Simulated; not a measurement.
**Charge state −2 of V_Ga-Bi_N in GaN (F-43m)**

How does the lattice of GaN (F-43m) respond to V_Ga-Bi_N at charge −2, and which states lie at the filling edge? The model is a cell of 54 host atoms with 1 site emptied and Bi put on another atom's site.

Method: plane-wave PAW DFT, r2SCAN; relaxation and single points of a defect supercell at fixed charge in a uniform background.

## (1) Starting point

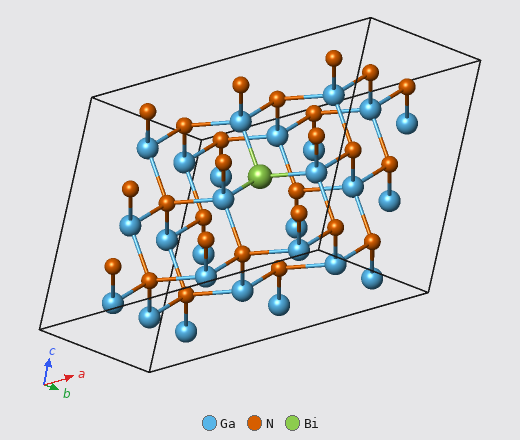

The starting structure, seen slightly off an axis (gallium blue, nitrogen orange, bismuth green).

The cell holds 53 atoms: 26 Ga, 26 N and 1 Bi. Its edges and angles: a = 9.542 Å, b = 9.542 Å, c = 9.542 Å, α = 60.0°, β = 60.0°, γ = 60.0°. It derives from GaN (space group F-43m). Nearest the centre at fractional (0.375, 0.542, 0.708): Bi30 at 0.97 Å, Ga46 at 2.45 Å, N34 at 2.45 Å, Ga29 at 2.45 Å, Ga25 at 2.45 Å, N18 at 2.45 Å, N35 at 2.45 Å, N28 at 3.33 Å. The cell carries charge −2.

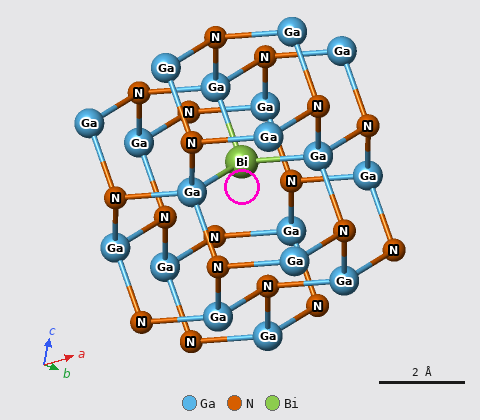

The atoms within 5 Å of the centre. A ring marks the centre wherever it is empty.

Structure file:

```xyz
53
Lattice="0.0000 6.7473 6.7473 6.7473 0.0000 6.7473 6.7473 6.7473 0.0000" Properties=species:S:1:pos:R:3 pbc="T T T"
Ga    0.0000    0.0000    0.0000
N     1.1245    1.1245    1.1245
Ga    2.2491    2.2491    0.0000
N     3.3736    3.3736    1.1245
Ga    4.4982    4.4982    0.0000
N     5.6227    5.6227    1.1245
Ga    2.2491    0.0000    2.2491
N     3.3736    1.1245    3.3736
Ga    4.4982    2.2491    2.2491
N     5.6227    3.3736    3.3736
Ga    6.7473    4.4982    2.2491
N     7.8718    5.6227    3.3736
Ga    4.4982    0.0000    4.4982
N     5.6227    1.1245    5.6227
Ga    6.7473    2.2491    4.4982
N     7.8718    3.3736    5.6227
Ga    8.9964    4.4982    4.4982
N    10.1209    5.6227    5.6227
Ga    0.0000    2.2491    2.2491
N     1.1245    3.3736    3.3736
Ga    2.2491    4.4982    2.2491
N     3.3736    5.6227    3.3736
Ga    4.4982    6.7473    2.2491
N     5.6227    7.8718    3.3736
Ga    2.2491    2.2491    4.4982
N     3.3736    3.3736    5.6227
Ga    4.4982    4.4982    4.4982
N     5.6227    5.6227    5.6227
Ga    6.7473    6.7473    4.4982
Bi    7.8718    7.8718    5.6227
Ga    4.4982    2.2491    6.7473
N     5.6227    3.3736    7.8718
Ga    6.7473    4.4982    6.7473
N     7.8718    5.6227    7.8718
N    10.1209    7.8718    7.8718
Ga    0.0000    4.4982    4.4982
N     1.1245    5.6227    5.6227
Ga    2.2491    6.7473    4.4982
N     3.3736    7.8718    5.6227
Ga    4.4982    8.9964    4.4982
N     5.6227   10.1209    5.6227
Ga    2.2491    4.4982    6.7473
N     3.3736    5.6227    7.8718
Ga    4.4982    6.7473    6.7473
N     5.6227    7.8718    7.8718
Ga    6.7473    8.9964    6.7473
N     7.8718   10.1209    7.8718
Ga    4.4982    4.4982    8.9964
N     5.6227    5.6227   10.1209
Ga    6.7473    6.7473    8.9964
N     7.8718    7.8718   10.1209
Ga    8.9964    8.9964    8.9964
N    10.1209   10.1209   10.1209
```

Known beforehand: the electronic dielectric constant, 6.00, and the static one, 10.56, computed on the host (DFPT, PBEsol, on the r2SCAN cell), and a cell off the functional's own equilibrium shifts the ionic part.

The cell's shortest repeat is 9.5 Å.

The run is spin-polarised, with the moment locked to 1 μB.

## (2) Relaxing the atoms, r2SCAN

Random displacements of about 0.05 Å break the site symmetry at the start, so that the relaxation can reach a distorted minimum if there is one. Forces are taken on a 2×2×2 shifted mesh. The cell holds 2 electrons more than the neutral one, with a uniform background that keeps it neutral on the whole. The electron count is odd, so at least one spin is unpaired; this run locks the moment at 1 μB.

The input, qm2_M1.relax/input.yaml:

```yaml
crystal:
  lattice:
    - [0.0, 6.74729083, 6.74729083]
    - [6.74729083, 0.0, 6.74729083]
    - [6.74729083, 6.74729083, 0.0]
  atoms:
    - { symbol: Ga, position: [0.0, 0.0, 0.0] }
    - { symbol: "N", position: [0.08333333, 0.08333333, 0.08333333] }
    - { symbol: Ga, position: [0.0, 0.0, 0.33333333] }
    - { symbol: "N", position: [0.08333333, 0.08333333, 0.41666667] }
    - { symbol: Ga, position: [0.0, 0.0, 0.66666667] }
    - { symbol: "N", position: [0.08333333, 0.08333333, 0.75] }
    - { symbol: Ga, position: [0.0, 0.33333333, 0.0] }
    - { symbol: "N", position: [0.08333333, 0.41666667, 0.08333333] }
    - { symbol: Ga, position: [0.0, 0.33333333, 0.33333333] }
    - { symbol: "N", position: [0.08333333, 0.41666667, 0.41666667] }
    - { symbol: Ga, position: [0.0, 0.33333333, 0.66666667] }
    - { symbol: "N", position: [0.08333333, 0.41666667, 0.75] }
    - { symbol: Ga, position: [0.0, 0.66666667, 0.0] }
    - { symbol: "N", position: [0.08333333, 0.75, 0.08333333] }
    - { symbol: Ga, position: [0.0, 0.66666667, 0.33333333] }
    - { symbol: "N", position: [0.08333333, 0.75, 0.41666667] }
    - { symbol: Ga, position: [0.0, 0.66666667, 0.66666667] }
    - { symbol: "N", position: [0.08333333, 0.75, 0.75] }
    - { symbol: Ga, position: [0.33333333, 0.0, 0.0] }
    - { symbol: "N", position: [0.41666667, 0.08333333, 0.08333333] }
    - { symbol: Ga, position: [0.33333333, 0.0, 0.33333333] }
    - { symbol: "N", position: [0.41666667, 0.08333333, 0.41666667] }
    - { symbol: Ga, position: [0.33333333, 0.0, 0.66666667] }
    - { symbol: "N", position: [0.41666667, 0.08333333, 0.75] }
    - { symbol: Ga, position: [0.33333333, 0.33333333, 0.0] }
    - { symbol: "N", position: [0.41666667, 0.41666667, 0.08333333] }
    - { symbol: Ga, position: [0.33333333, 0.33333333, 0.33333333] }
    - { symbol: "N", position: [0.41666667, 0.41666667, 0.41666667] }
    - { symbol: Ga, position: [0.33333333, 0.33333333, 0.66666667] }
    - { symbol: Bi, position: [0.41666667, 0.41666667, 0.75] }
    - { symbol: Ga, position: [0.33333333, 0.66666667, 0.0] }
    - { symbol: "N", position: [0.41666667, 0.75, 0.08333333] }
    - { symbol: Ga, position: [0.33333333, 0.66666667, 0.33333333] }
    - { symbol: "N", position: [0.41666667, 0.75, 0.41666667] }
    - { symbol: "N", position: [0.41666667, 0.75, 0.75] }
    - { symbol: Ga, position: [0.66666667, 0.0, 0.0] }
    - { symbol: "N", position: [0.75, 0.08333333, 0.08333333] }
    - { symbol: Ga, position: [0.66666667, 0.0, 0.33333333] }
    - { symbol: "N", position: [0.75, 0.08333333, 0.41666667] }
    - { symbol: Ga, position: [0.66666667, 0.0, 0.66666667] }
    - { symbol: "N", position: [0.75, 0.08333333, 0.75] }
    - { symbol: Ga, position: [0.66666667, 0.33333333, 0.0] }
    - { symbol: "N", position: [0.75, 0.41666667, 0.08333333] }
    - { symbol: Ga, position: [0.66666667, 0.33333333, 0.33333333] }
    - { symbol: "N", position: [0.75, 0.41666667, 0.41666667] }
    - { symbol: Ga, position: [0.66666667, 0.33333333, 0.66666667] }
    - { symbol: "N", position: [0.75, 0.41666667, 0.75] }
    - { symbol: Ga, position: [0.66666667, 0.66666667, 0.0] }
    - { symbol: "N", position: [0.75, 0.75, 0.08333333] }
    - { symbol: Ga, position: [0.66666667, 0.66666667, 0.33333333] }
    - { symbol: "N", position: [0.75, 0.75, 0.41666667] }
    - { symbol: Ga, position: [0.66666667, 0.66666667, 0.66666667] }
    - { symbol: "N", position: [0.75, 0.75, 0.75] }
  host:
    repeats: [3, 3, 3]
    atoms:
      - { symbol: Ga, position: [0.0, 0.0, 0.0] }
      - { symbol: "N", position: [0.25, 0.25, 0.25] }
total_charge: -2
basis:
  ecutwfc: 500
  xc_grid: 2
hamiltonian:
  xc: r2scan
  pseudopotentials: { kind: paw, paw: { folder: soft_1 } }
kpoints:
  mp_grid: { grid: [2, 2, 2], shift: [0.5, 0.5, 0.5] }
magnetization:
  spin_polarized: true
  initial_magnetization: 1
  spin_locking: { lock_magnetization: hard }
scf:
  occupations: { method: fixed }
  max_iter: 80
output:
  forces: true
  charged_corrections:
    epsilon: 6.0
    static_epsilon: 10.56
    defect_position: [0.375, 0.541667, 0.708333]
relax:
  f_tol: 0.02
  max_steps: 80
  random_displacement: { amplitude: 0.05, seed: 605 }
checkpoint:
  write: "../qm2_M1.relax.run"
  compress: false
  write_wavefunctions: true
  write_every: 100000
```

Started as:

```sh
> dft run input.yaml --threads 4 --pin off --max-ram 15073MiB --backend cpu --events-out ev --progress --plain --runs-dir out
```

Numbers of over 12 decimals in the logs are rounded to 6 here.

The log of the run:

```text
[... repeated set-up lines and file paths are left out, and long positions are rounded to six places ...]
Warning: This run holds its total moment fixed (magnetization.spin_locking.lock_magnetization: hard) and mixes its density by anderson or broyden (scf.mixing.algorithm, typed or taken by auto). [...]
Engine: dft, aarch64-unknown-linux-gnu
Pseudopotentials: kind: paw
Pseudopotential: Ga, paw, valence charge 13, recommended cutoff 500 eV (meta_gga), soft_1/Ga.paw
Pseudopotential: N, paw, valence charge 5, recommended cutoff 500 eV (meta_gga), soft_1/N.paw
Pseudopotential: Bi, paw, valence charge 15, recommended cutoff 500 eV (meta_gga), soft_1/Bi.paw
Functional definition: r2SCAN
  parameter k0 = 0.174
  parameter k1 = 0.065
  parameter a1 = 4.9479
  exchange = r2scan_x(k0 = k0, k1 = k1, a1 = a1)
  correlation = r2scan_c
Crystal: 53 atoms, lattice volume = 614.353 Å³
Basis set: ecut = 500 eV, 15593 PW (Γ), exchange–correlation on 144×144×144 points (8 copies of the dense FFT grid, shifted against one another)
Bands: 296, of which v1, the nominal top of the filled ones, is band 243 counted from 1 (242 counted from 0)
Symmetry: 1 space group operations
k-points: 4 of 8 (time reversal used)
Non-local potential: Ga, projectors of the file, l = 0: 2, l = 1: 2, l = 2: 3, l = 3: 1
Non-local potential: N, projectors of the file, l = 0: 2, l = 1: 2, l = 2: 1
Non-local potential: Bi, projectors of the file, l = 0: 2, l = 1: 2, l = 2: 2, l = 3: 1
PAW form: soft (Blöchl's): semilocal exchange-correlation on the pseudo side does not see the compensation charge
PAW frozen core: Ga, regenerated for the run's functional (the file was generated under x = pbe(κ = 0.804, μ = 0.219515), c = pbe(β = 0.066725))
PAW frozen core: N, regenerated for the run's functional (the file was generated under x = pbe(κ = 0.804, μ = 0.219515), c = pbe(β = 0.066725))
PAW frozen core: Bi, regenerated for the run's functional (the file was generated under x = pbe(κ = 0.804, μ = 0.219515), c = pbe(β = 0.066725))
PAW one-centre angular grid: Ga, 590 points (default); XC on 160 Gauss nodes
PAW one-centre angular grid: N, 302 points (default); XC on 160 Gauss nodes
PAW one-centre angular grid: Bi, 590 points (default); XC on 160 Gauss nodes
Initial density: superposition of atomic densities (chi_scale 0.1, normalization cell, long waves kept (reshape's long-wave potential 0.22 eV rms))
Starting moments: Σ|m| = 1 μB on 53 of 53 sites
Initial wavefunctions: pseudopotential atomic-orbital guess
Functional: x = r2scan, c = r2scan; τ floored in thin density (d = 2e-4 eV/Å³)
SCF iter   1: F=—  HF=-120963.694298 eV  |F-HF|=—  |Δ(HF+E_count)|=         —  Δρ=5.08e-2 (↑4.98e-2 ↓5.08e-2)  dr2=5.95e1  dr2_τ=1.88e0  dr2_m=8.19e-2  M=1.000 μB ∫|m|=1.062 μB  β_m=1.20  ethr=3.10e-3  ⟨swp⟩=5.0  Hψ=8152  notcnv=0  defer=400
preconditioner: auto → Resta (q_TF=auto, 2.623 Å⁻¹)  ε∞=4.5  [insulator: Δε(μ)=0.242 eV  Ē_g=17.710 eV  n_scr=168 (ndim 8)  ℏωp=33.0 eV  f_vac=0.000  ε∞_Penn≈4.5]
spin=Collinear: Resta preconditioning applied to the charge; magnetization (m = ρ↑ − ρ↓) channel mixes plain (no charge-response kernel on spin).
SCF iter   2: F=—  HF=-120955.874179 eV  |F-HF|=—  |Δ(HF+E_count)|=    7.82e0  Δρ=3.24e-2 (↑3.24e-2 ↓3.20e-2)  dr2=2.17e1  dr2_τ=8.82e-2  dr2_m=2.37e-3  M=1.000 μB ∫|m|=1.179 μB  β_m=1.20  ethr=3.10e-3  ⟨swp⟩=2.0  Hψ=3237  notcnv=0  defer=394  κ⁻¹=1.0e0(r=1)
SCF iter   3: F=—  HF=-120955.004571 eV  |F-HF|=—  |Δ(HF+E_count)|=   8.70e-1  Δρ=1.62e-2 (↑1.58e-2 ↓1.62e-2)  dr2=3.97e0  dr2_τ=2.10e-2  dr2_m=2.46e-3  M=1.000 μB ∫|m|=1.213 μB  β_m=1.20  ethr=3.10e-3  ⟨swp⟩=2.1  Hψ=3572  notcnv=0  defer=400  κ⁻¹=8.2e-2(r=2)
SCF iter   4: F=—  HF=-120955.192968 eV  |F-HF|=—  |Δ(HF+E_count)|=   1.88e-1  Δρ=9.10e-3 (↑9.10e-3 ↓8.86e-3)  dr2=1.21e0  dr2_τ=1.07e-2  dr2_m=1.20e-3  M=1.000 μB ∫|m|=1.194 μB  β_m=1.20  ethr=8.18e-4  ⟨swp⟩=2.0  Hψ=2609  notcnv=0  defer=411  κ⁻¹=1.4e-2(r=3)
SCF iter   5: F=—  HF=-120955.179737 eV  |F-HF|=—  |Δ(HF+E_count)|=   1.32e-2  Δρ=2.02e-3 (↑2.02e-3 ↓1.87e-3)  dr2=8.40e-2  dr2_τ=5.06e-4  dr2_m=8.53e-4  M=1.000 μB ∫|m|=1.168 μB  β_m=1.20  ethr=2.49e-4  ⟨swp⟩=3.0  Hψ=3756  notcnv=0  defer=412  κ⁻¹=6.7e-4(r=4)
SCF iter   6: F=—  HF=-120955.194771 eV  |F-HF|=—  |Δ(HF+E_count)|=   1.50e-2  Δρ=1.39e-3 (↑1.25e-3 ↓1.39e-3)  dr2=3.28e-2  dr2_τ=2.03e-4  dr2_m=3.60e-4  M=1.000 μB ∫|m|=1.173 μB  β_m=1.20  ethr=1.73e-5  ⟨swp⟩=2.0  Hψ=2626  notcnv=0  defer=412  κ⁻¹=5.5e-4(r=5)
SCF iter   7: F=—  HF=-120955.208571 eV  |F-HF|=—  |Δ(HF+E_count)|=   1.38e-2  Δρ=7.33e-4 (↑7.33e-4 ↓7.22e-4)  dr2=7.92e-3  dr2_τ=5.45e-5  dr2_m=4.20e-5  M=1.000 μB ∫|m|=1.172 μB  β_m=1.20  ethr=6.77e-6  ⟨swp⟩=2.0  Hψ=3934  notcnv=0  defer=412  κ⁻¹=1.1e-4(r=6)
SCF iter   8: F=—  HF=-120955.212130 eV  |F-HF|=—  |Δ(HF+E_count)|=   3.56e-3  Δρ=3.60e-4 (↑3.56e-4 ↓3.60e-4)  dr2=1.41e-3  dr2_τ=1.08e-5  dr2_m=1.15e-5  M=1.000 μB ∫|m|=1.169 μB  β_m=1.20  ethr=1.63e-6  ⟨swp⟩=2.0  Hψ=3742  notcnv=0  defer=412  κ⁻¹=2.0e-5(r=7)
SCF iter   9: F=—  HF=-120955.212663 eV  |F-HF|=—  |Δ(HF+E_count)|=   5.33e-4  Δρ=1.69e-4 (↑1.64e-4 ↓1.69e-4)  dr2=4.04e-4  dr2_τ=1.58e-6  dr2_m=1.87e-6  M=1.000 μB ∫|m|=1.171 μB  β_m=1.20  ethr=2.90e-7  ⟨swp⟩=2.0  Hψ=3197  notcnv=0  defer=412  κ⁻¹=5.6e-6(r=8)
[...]
relax step  17: F+E_penalty+E_count = -120969.10666476 eV  Δ(F+E_penalty+E_count) = -4.103e-5 eV  max|allowed force component| = 1.384e-2 eV/Å  Δτ_max = 0.0121 Å  (11 SCF iters, accepted)
NSCF: frozen V_eff on 4 k-points
the band table was solved once a step of the walk had ended and its energy, with any forces and stress, was formed, with the checks that follow a solve (9263 applications of the Hamiltonian). They found nothing against the state; [...]
iter 1 solved again at ethr=1.52e-12 eV; its pass at ethr=3.10e-3 eV (dr2=7.37e-9 eV) is discarded
SCF iter   1: F=—  HF=-120969.106665 eV  |F-HF|=—  |Δ(HF+E_count)|=         —  Δρ=6.92e-7 (↑6.70e-7 ↓6.92e-7)  dr2=7.37e-9  dr2_τ=4.72e-11  dr2_m=7.20e-11  M=1.000 μB ∫|m|=1.165 μB  β_m=1.20  ethr=1.52e-12  ⟨swp⟩=2.0  Hψ=8467  notcnv=0
SCF iter   2: F=-120969.106665 eV  HF=-120969.106665 eV  |F-HF|=4.18e-9  |Δ(HF+E_count)|=   4.13e-9  Δρ=5.29e-7 (↑5.29e-7 ↓5.28e-7)  dr2=4.63e-9  dr2_τ=2.54e-11  dr2_m=1.07e-11  M=1.000 μB ∫|m|=1.165 μB  ethr=1.52e-12  ⟨swp⟩=2.0  Hψ=4340  notcnv=0
SCF 18 converged in 2 iterations: F = -120969.106665 eV  dr2 = 4.63e-9
NSCF: frozen V_eff on 4 k-points
the band table was solved once a step of the walk had ended and its energy, with any forces and stress, was formed, with the checks that follow a solve (7046 applications of the Hamiltonian). They found nothing against the state; [...]
SCF converged after 2 iterations
Stability not checked: this state was not tested for a lower state beside it, because the mixer in use, unlike msr1, does not test its closes by its own steps (another_mixer; see scf.mixing.algorithm and scf.lower_state_search)
Magnetization: 1.0000 μB (243.0000 up, 242.0000 down)
Absolute magnetization: 1.1617 μB (∫|ρ↑−ρ↓|, with the PAW one-centre terms)
Spin contamination: 0.0057 ħ² per cell (⟨S²⟩ above its minimum at these occupations)
Per-site moments (μB) at R_I (Å): [(-8.402556205107701e-6, 0.802633), (-0.000506786, 0.805168), (-3.05269584718803e-5, 0.802576), [... 50 left out ...]
Free energy (F): -120969.106665 eV
Harris-Foulkes:  -120969.106665 eV  (|F-HF|=4.18e-9)
Internal energy: -120969.106665 eV  (E = F + TS)
E sigma→0 (E₀):  -120969.106665 eV
Fermi energy:    11.860834 (↑ 11.762539, ↓ 11.860834) eV
--- Per-component energies (eV) ---
  E_band       = -378.630634
  E_kinetic    = 6556.527502
  E_local      = -37921.941224  (includes V_loc(G=0)·N_el)
  E_nonlocal   = -970.630103
  E_hartree    = 23806.536345
  E_xc         = -3181.072939
  E_vxc        = -3822.636489  (∫ρ·V_xc dr)
  E_paw        = -66358.354668  (= ΣΔE_a)
  E_vpaw       = -12043.462183  (= ΣTr[D̂ρ^β])
  E_aug_tail   = 0.000718  (compensation charges beyond the density's cutoff)
  E_vtau       = 210.438557  (kinetic-family band-sum trace: ∫τ·v_τ [+ j·A + Jᵃ·Aᵃ] dr)
  E_ewald      = -42883.299274
  E_core_change = -16.873022  (= ΣΔE_core)
  E_smearing   = -0.000000  (= −TS)
  E_closure    = 0.000000  (closes the sum)
  E_deformation_potential = -36.509069  (in the stress; not in F)
  Σ components = -120969.106665   (vs F -120969.106665, Δ=0.00e0)
--- Forces (eV/Å), atoms counted from 1 ---
  atom   1  Ga    -0.00119441    -0.00036754     0.00020049
  atom   2  N     -0.00054394     0.00030075     0.00101178
  [... 9 atoms left out ...]
  atom  12  N      0.00098421    -0.00330103    -0.00287811
  [... 5 atoms left out ...]
  atom  18  N     -0.01239620     0.01363018     0.00294136
  [... 6 atoms left out ...]
  atom  25  Ga    -0.00023381    -0.00058082    -0.00357872
  [... 2 atoms left out ...]
  atom  28  N     -0.00567916    -0.00287821     0.00239871
  atom  29  Ga     0.00494461     0.00594878     0.00202831
  atom  30  Bi     0.00882691    -0.01378300     0.00575227
  [... 2 atoms left out ...]
  atom  33  Ga    -0.00599461    -0.00564175    -0.00098936
  atom  34  N      0.00375483     0.01098692    -0.00979861
  atom  35  N      0.00576289     0.00282511     0.00411334
  [... 10 atoms left out ...]
  atom  46  Ga    -0.00162575     0.00146132     0.00409003
  [... 7 atoms left out ...]
  max |Σ_I F_I| component: 2.68e-3 eV/Å
--- Charged-cell corrections in eV (Makov–Payne, q = -2.000 e, ε = 10.560) ---
  F (periodic)     = -120969.106665  (uncorrected; the corrections below are reported, never added to it)
  E_corr1          = +0.926584  (monopole, q²α_M/2εL)
  F Makov-Payne    = -120968.180081  (F + E_corr1; no measured alignment; for a localised charge, not one spread in a band: unchecked)
  no potential alignment in this run, which stands beside a crystal: run the host's input off dft write-host-input, and read the two finished runs by dft place-levels (neither reads a slab, a wire or a sheet, whose cell leaves a vacuum)
--- Band table (eV; the first three rows and the last of 8) ---
  k-point 0 ↑: bands = ["-11.4294", "-11.4193", "-11.3934", "-11.3293", [... 288 left out ...] "19.2154", "19.2757", "19.4472", "19.7701"]
  k-point 1 ↑: bands = ["-11.4294", "-11.4193", "-11.3934", "-11.3293", [... 288 left out ...] "18.9688", "19.1051", "19.1927", "19.4348"]
  [... further k-points left out ...]
--- Relaxed structure (17 steps of the walk, 16 accepted, 0 SCFs on fresh bases) ---
  F+E_penalty+E_count = -120969.10666476 eV   max|allowed force component| = 1.384e-2 eV/Å
  atoms:
    - { symbol: Ga, position: [0.001437, -0.005136, 0.000718] }
    - { symbol: N, position: [0.083087, 0.080014, 0.084455] }
    [... 9 atoms left out ...]
    - { symbol: N, position: [0.076571, 0.412698, 0.752078] }
    [... 5 atoms left out ...]
    - { symbol: N, position: [0.055155, 0.757738, 0.759582] }
    [... 6 atoms left out ...]
    - { symbol: Ga, position: [0.328175, 0.334937, 0.008324] }
    [... 2 atoms left out ...]
    - { symbol: N, position: [0.419086, 0.412743, 0.409185] }
    - { symbol: Ga, position: [0.329207, 0.334097, 0.660972] }
    - { symbol: Bi, position: [0.367180, 0.557845, 0.704197] }
    [... 2 atoms left out ...]
    - { symbol: Ga, position: [0.335640, 0.663872, 0.332369] }
    - { symbol: N, position: [0.425337, 0.755609, 0.392609] }
    - { symbol: N, position: [0.425507, 0.754554, 0.758494] }
    [... 10 atoms left out ...]
    - { symbol: Ga, position: [0.671838, 0.335138, 0.662213] }
    [... 7 atoms left out ...]
```

It took 30 min on 4 threads of Arm Neoverse V2, shared host; peak memory 6.1 GiB; 1.9 h of CPU time.

(Part 1 of 2 ends here.)

[Logs are printed without paths, hosts, clocks, repeated set-up lines and the standing remarks that a program may print on its own settings, such as how far it seeks lower states.]

[Hosts, paths, dates, database ids (printed as entryN), source tags and the programs' standing remarks are cut or masked in the printed files.]

[A defect's name tells the site on which it was built; relaxed atoms can leave that site.]

[For some hosts the program warned that the k-mesh of the response run may be too coarse for force constants and the static dielectric constant; such warnings are not shown here.]
